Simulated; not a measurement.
# Spin waves in MnS₂

MnS₂, trigonal, space group R3̄m (No. 166), a = 3.362 Å and c = 19.585 Å. Magnons computed with PBEsol with a Hubbard term (U − J = 4.0 eV on Mn, a chosen value on which the result depends), from exchange couplings between the atomic moments.

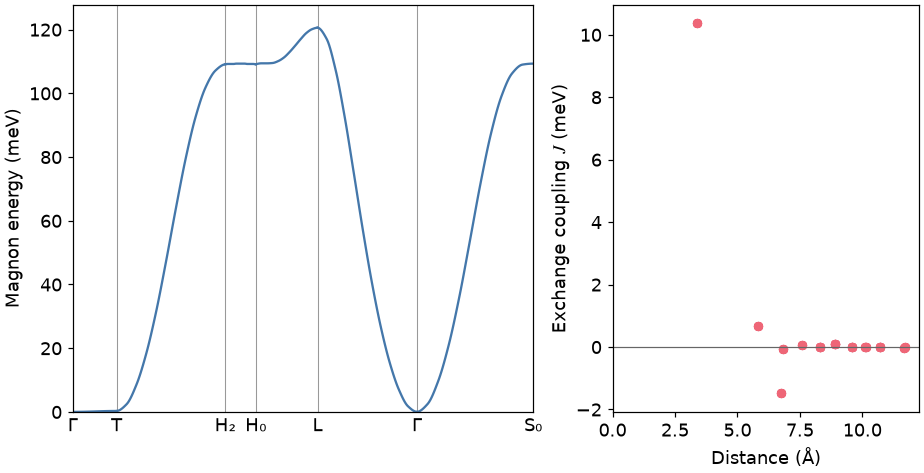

The order computed is ferromagnetic, with moments of 3.37 μB on Mn. Of the magnetic orders that were compared for this material it has the lowest energy; the real crystal may still order differently. The one branch reaches up to 120.6 meV, at L. From Γ towards T the energy starts as the square of the wavevector, as it should in a ferromagnet. The right-hand panel shows the strongest couplings. The largest, 10.4 meV between Mn atoms 3.36 Å apart, favours parallel moments. Energies are minus the sum of J e·e′ over all pairs, each counted twice, with unit vectors e. Spin–orbit coupling, which would open a small gap at Γ, is left out.

The run says nothing on whether this crystal structure is the stable one.

Cost of the run (SCF, exchange couplings and bands, from a saved state, PBEsol+U, spin-polarised, MnS2, 3 atoms, k-mesh 10×10×10, cutoff 420 eV): 4.8 min of wall time on 4 threads of Arm Neoverse V1, shared host. The earlier runs whose files it reads are not counted.
